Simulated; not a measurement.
# NaBrF₄: crystal structure

NaBrF₄, tetragonal, space group I4/mcm (No. 140); a = 5.783 Å and c = 10.415 Å. The picture shows the structure after relaxing cell and atoms with PBEsol.

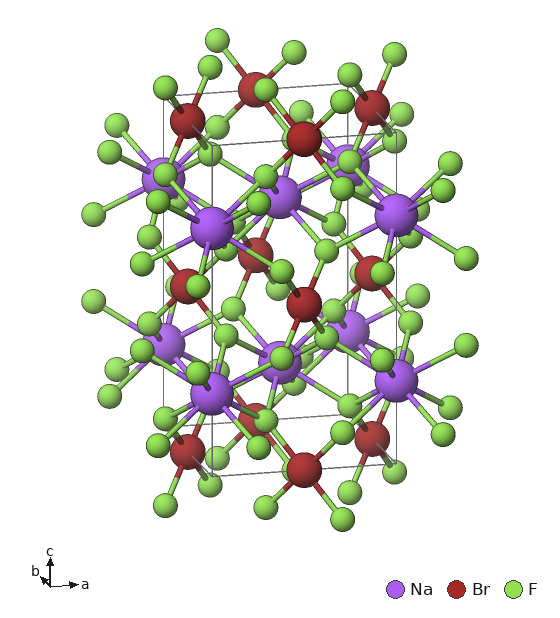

The frame is the conventional cell. Atoms beyond the cell are drawn where they complete the neighbours of those inside.

Each Na has eight F neighbours, 2.49 Å away, at the corners of a square antiprism. Each Br has four F neighbours, 1.92 Å away, in a flat square. The NaF₈ square antiprisms share edges with one another. Each F is bound to one Br and two Na. Taken together, the bonds run through the whole crystal in three dimensions.

With 4 formula units in a cell of 348.3 Å³ the density is 3.41 g/cm³. The run says nothing on whether this crystal structure is the stable one.

The run (cell relaxation, PBEsol, NaBrF4, 12 atoms, k-mesh 7×7×7, cutoff 420 eV) took 2.2 min on 1 thread of Arm Neoverse V2, shared host.
